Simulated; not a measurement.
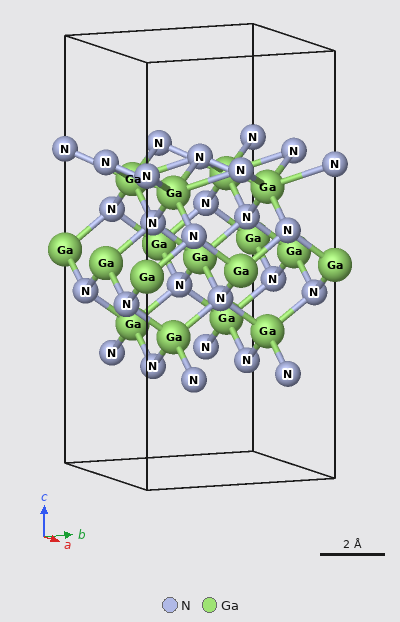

**Figure 1.** The structure as given in the input (ball-and-stick view of the 2 × 2 repeat of the cell, with the vacuum cut short, seen slightly off an axis).

## Single-point calculation, with input and output: Ga₃N₄ (part 1 of 3)

System: Ga₃N₄ (slab, 7 atoms in the cell).
Method: DFT, PBE, plane waves, PAW, PAW set soft_1, spin-polarised.

The structure derives from a Materials Project entry. Figures and captions count atoms from 1; the log counts them from 0 in places.

**The program's output**
```
Engine: dft, aarch64-unknown-linux-gnu
Pseudopotentials: kind: paw
Pseudopotential: N, paw, valence charge 5, recommended cutoff 420 eV (normal), [file]
Pseudopotential: Ga, paw, valence charge 13, recommended cutoff 420 eV (normal), [file]
Functional definition: PBE
  parameter kappa = 0.804
  parameter beta = 0.06672455060314922
  exchange = pbe_x(kappa = kappa, mu = beta*pi^2/3)
  correlation = pbe_c(beta = beta)
Crystal: 7 atoms, lattice volume = 219.538 Å³
Basis set: ecut = 420 eV, 4303 PW (Γ), exchange–correlation on 48×48×288 points (8 copies of the dense FFT grid, shifted against one another)
Bands: 43, of which v1, the nominal top of the filled ones, is band 30 counted from 1 (29 counted from 0)
Symmetry: 4 space group operations
k-points: 25 of 64
Non-local potential: N, projectors of the file, l = 0: 2, l = 1: 2, l = 2: 1
Non-local potential: Ga, projectors of the file, l = 0: 2, l = 1: 2, l = 2: 3, l = 3: 1
PAW form: soft (Blöchl's): semilocal exchange-correlation on the pseudo side does not see the compensation charge
PAW one-centre angular grid: N, 110 points (default); XC on 64 Gauss nodes
PAW one-centre angular grid: Ga, 590 points (default); XC on 64 Gauss nodes
Initial density: superposition of atomic densities (neutral atoms: chi_scale 0, normalization atom)
Starting moments: Σ|m| = 12 μB on 7 of 7 sites
Initial wavefunctions: pseudopotential atomic-orbital guess
Functional: x = pbe(κ = 0.804, μ = 0.2195149727645171), c = pbe(β = 0.06672455060314922)
iter 1 solved again at ethr=8.48e-2 eV; its pass at ethr=1.00e-1 eV (dr2=5.01e1 eV) is discarded
```

Time and hardware: a run of the calculation behind this (7 atoms in its input) took 77 s on 2 threads of Arm Neoverse V1, with a peak memory of 0.57 GiB. Command: `dft run input.yaml --threads 2 --pin off --max-ram 6144MiB --backend cpu --events-out ev --progress --plain --runs-dir out`. The host was shared, and the program was a development build.
